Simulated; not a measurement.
# TiO₂: from ε₂ to the dielectric constant ε∞

Rutile (TiO₂), tetragonal, space group P4₂/mnm (No. 136); a = 4.592 Å and c = 2.957 Å. The run used PBE, for independent particles, on a mesh of 6 × 6 × 10 k-points with the bands interpolated in between, with Gaussian lines of 0.17 eV full width. The field points along the optic axis.

All transitions between bands add to the electrons' share of the dielectric constant, ε∞, each weighted by the inverse of its energy.

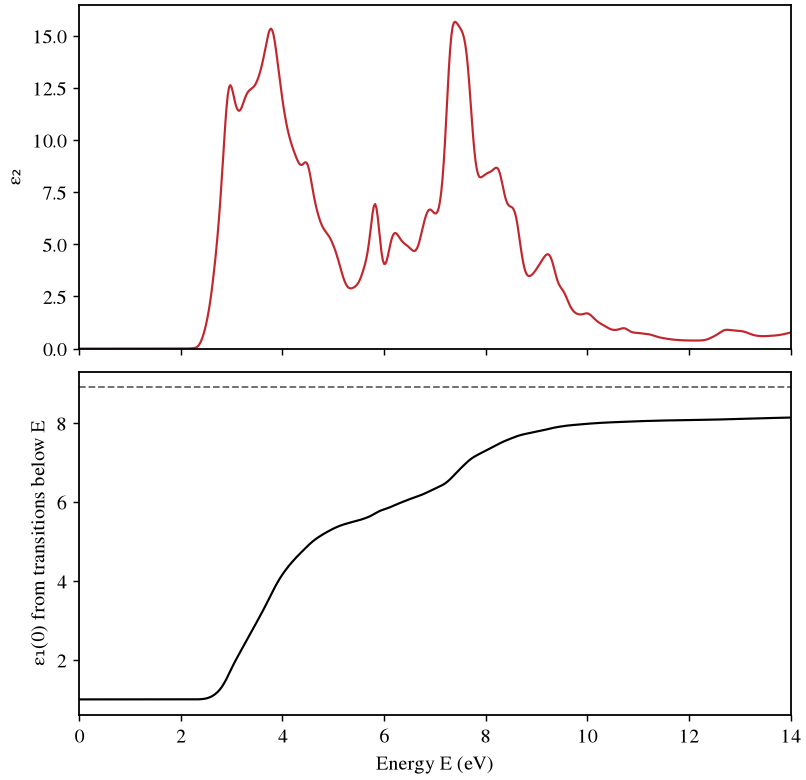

The lower curve adds up the transitions by ε₁(0) = 1 + (2/π) ∫ ε₂(E)/E dE, from zero to the energy on the axis. The dashed line marks where the run's own curve of ε₁ starts, 8.90. Half of what exceeds 1 is reached at 4.6 eV; transitions above 8 eV add 1.60. The integral ends at 8.14; the missing 0.76 belongs to transitions beyond the plot. Weighted with E instead of 1/E, the same integral counts electrons: up to 14 eV it comes to 5.0 electrons for each TiO₂.

Without local fields ε∞ as a rule comes out larger than with them. The attraction between electron and hole is left out; it would move strength to lower energies. PBE as a rule gives too small a gap, and with it too large a dielectric constant.

Unless a measurement is named, the values are calculated.

Cost of the run (SCF, optical response and bands, PBE, TiO2, 6 atoms, k-mesh 5×5×8, cutoff 420 eV, dense mesh 6×6×10): 23 s of wall time on 4 threads of Intel Xeon Platinum 8259CL at 2.50GHz (Skylake/Cascade Lake), shared host.
